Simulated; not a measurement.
## LuPd3 (Pm-3m): vibrational entropy S against temperature, fitted and tested on a withheld row

System: LuPd3 (Pm-3m), 1 Lu and 3 Pd in the cell. Cell as run: a = 4.018, b = 4.018, c = 4.018 Å, angles 90.0, 90.0, 90.0°, 4 atoms. From the study “Lattice dynamics of LuPd3 (Pm-3m)”.

Method: DFT PBEsol, scalar-relativistic, plane waves, PAW. Settings shared by all rows: cutoff 420 eV, 12×12×12 k-mesh, 2×2×2 q-mesh, Methfessel-Paxton occupations, smearing width 0.2 eV. The program's warnings: eigensolver not converged. The q mesh stands for a supercell only 8.0 Å across, so branches between the solved wavevectors are rough. The phonon runs are without spin polarisation, although the cell has an odd electron count. Spin-orbit coupling is left out, which can matter for the heavy elements here. A phonon run warned that its eigensolver left some bands unconverged in a pass. These are harmonic frequencies at zero temperature: anharmonic shifts, linewidths and thermal expansion are left out.

Harmonic thermodynamic functions per atom, from the density of states. Interpolated from a 2×2×2 q mesh, rough between the solved points.

The table, with one value held back:

| temperature (K) | vibrational entropy S (J/mol-atom/K) |
| --- | --- |
| 0 | 0.00 |
| 50 | 4.36 |
| 100 | 14.54 |
| 200 | 29.40 |
| 300 | 39.02 |
| 400 | 46.02 |
| 500 | ? |
| 600 | 56.00 |
| 700 | 59.82 |
| 800 | 63.13 |
| 900 | 66.06 |
| 1000 | 68.68 |

Q: Fit the rows given and predict the vibrational entropy S at temperature = 500 K.

**Law.** At high temperature the harmonic entropy is S = 3R [ln(T/θ₀) + 1] + b/T², with kθ₀ the geometric mean of ħω, so S − 3R ln T is a straight line in 1/T² (3R = 24.943 J/(mol K), T in K). Only rows from 300 K up are used. In symbols, S − 3R ln T = c0 + c1 (10⁴/T²), with vibrational entropy S in J/mol-atom/K.

**Fit.** Least squares on 7 rows: the means are 0.0371096 for 10⁴/T² and -103.524 for S − 3R ln T; the sums about the means are Sxx = 0.00829651 and Sxy = 0.0306997. So c1 = Sxy/Sxx = 3.7003 and c0 = -103.524 − c1 × 0.0371096 = -103.662.

| temperature (K) | 10⁴/T² | S − 3R ln T | computed | fit | computed − fit |
| --- | --- | --- | --- | --- | --- |
| 300 | 0.11111 | -103.2517 | 39.02 | 39.021 | -0.001 |
| 400 | 0.0625 | -103.4275 | 46.02 | 46.017 | 0.003 |
| 600 | 0.027778 | -103.5612 | 56.00 | 56.002 | -0.002 |
| 700 | 0.020408 | -103.5862 | 59.82 | 59.820 | 0.000 |
| 800 | 0.015625 | -103.6069 | 63.13 | 63.133 | -0.003 |
| 900 | 0.012346 | -103.6149 | 66.06 | 66.059 | 0.001 |
| 1000 | 0.01 | -103.6229 | 68.68 | 68.678 | 0.002 |

The intercept is 3R (1 − ln θ₀), so θ₀ = exp(1 − c0/3R) = 173 K, or 121 cm⁻¹.

**Prediction.** At temperature = 500 K, 10⁴/T² = 0.04, the fit gives S − 3R ln T = -103.5140, so the law predicts 51.499 J/mol-atom/K. The computed value is 51.50 J/mol-atom/K, within one unit of its last digit of the prediction. The row lies between fitted rows, so this is an interpolation.

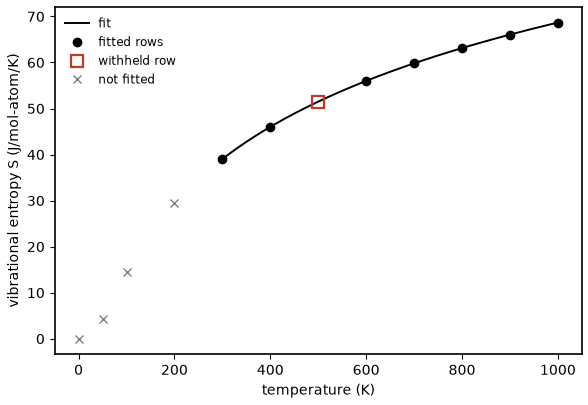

The rows, the fitted law and the withheld row.

The run (DFPT phonons, PBEsol, LuPd3, 4 atoms, k-mesh 12×12×12, cutoff 420 eV, q-mesh 2×2×2) took 5 min on 8 threads of Arm Neoverse V1, shared host.

[Hosts, paths, dates, database ids (printed as entryN), source tags and the programs' standing remarks are cut or masked in the printed files.]
